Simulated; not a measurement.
# Static equation of state of cubic perovskite-type KMgH3, displaced supercell (135 atoms)

The cell holds 135 atoms: 27 K, 27 Mg and 81 H. Cell: a = 12.276 Å, b = 12.275 Å, c = 12.282 Å, α = 90.0°, β = 90.0°, γ = 90.0°. It derives from KMgH3 (cubic perovskite-type), repeated 3×3×3. The starting structure: Cubic perovskite-type KMgH3 (cell 4.025, 4.025, 4.025, 90, 90, 90), 3 x 3 x 3 conventional cells, uniaxial (z) strain +3 %; every coordinate displaced by a Gaussian of 0.02 Å.

Calculated with an electronic-structure code: Kohn-Sham DFT, RPBE, PAW (set soft_2), plane waves; cutoff 420 eV, Γ point, fixed occupations. Cell and atoms were relaxed first, to V0 = 13.709 Å³ an atom at a residual P0 = 0.023 GPa. The cell was then scaled evenly, and the atoms were relaxed at each volume.

| volume (Å³/atom) | pressure (GPa) |
| --- | --- |
| 12.338 | 3.991 |
| 12.886 | ? |
| 13.297 | 1.024 |
| 14.120 | -0.8521 |
| 14.531 | -1.611 |

Task: Fit the third-order Birch–Murnaghan equation to the rows given and interpolate to the withheld row.

Worked fit:

Take the Eulerian strain f = ½[(V0/V)^(2/3) − 1] and the normalised pressure F = (P − P0) / [3f(1 + 2f)^(5/2)]. The third-order Birch–Murnaghan equation is then the line F = B0 + (3/2)B0(B′ − 4) f, so u = f and v = F.

| u = f | v = F (GPa) |
| --- | --- |
| 0.0363832 | 30.5047 |
| 0.0102571 | 30.9260 |
| -0.00975643 | 31.3905 |
| -0.0190506 | 31.4970 |

With n = 4: mean u = 0.00445833, mean v = 31.0796, Σ(u − ū)² = 0.0018075, Σ(u − ū)(v − v̄) = -0.033478. Slope b = -0.033478 / 0.0018075 = -18.521; intercept a = v̄ − b ū = 31.162.

So B0 = a = 31.2 GPa and B′ = 4 + 2b/(3a) = 3.60. At the withheld volume f = 0.02106, F = a + b f = 30.77 GPa, and P = P0 + 3f(1 + 2f)^(5/2) F.

Prediction at 12.886: 2.178 GPa. The run gave 2.178 GPa, so the fit is low by 3.7e-5 GPa (0.0017 % of the value).

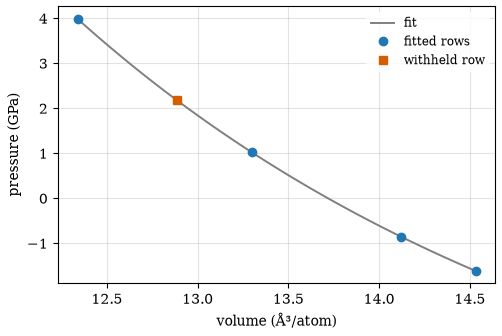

The fit, the rows that it rests on and the withheld row.

Among the rows given, the largest miss of the fit is at 12.338, by 0.0021 GPa (0.038 % of the range of the table).

Limits: Static cells at zero temperature; the cell shape is held. The program notes that the SCF threshold of these relaxations is loose for the stress. Only the Γ point is sampled, in a cell whose shortest periodic width is 12 Å.

Wall times in the study that this comes from, which may hold more runs than are used here (RPBE, KMgH3, 135 atoms, k-mesh 1×1×1, cutoff 420 eV), all on 4 threads of AMD EPYC 9R45 (Zen 5), shared host:

| run | runs | wall time |
| --- | --- | --- |
| SCF and DOS | 1 | 11 s |
| relaxation of atoms | 5 | 14 to 16 s each |

[Hosts, paths, dates, database ids (printed as entryN), source tags and the programs' standing remarks are cut or masked in the printed files.]
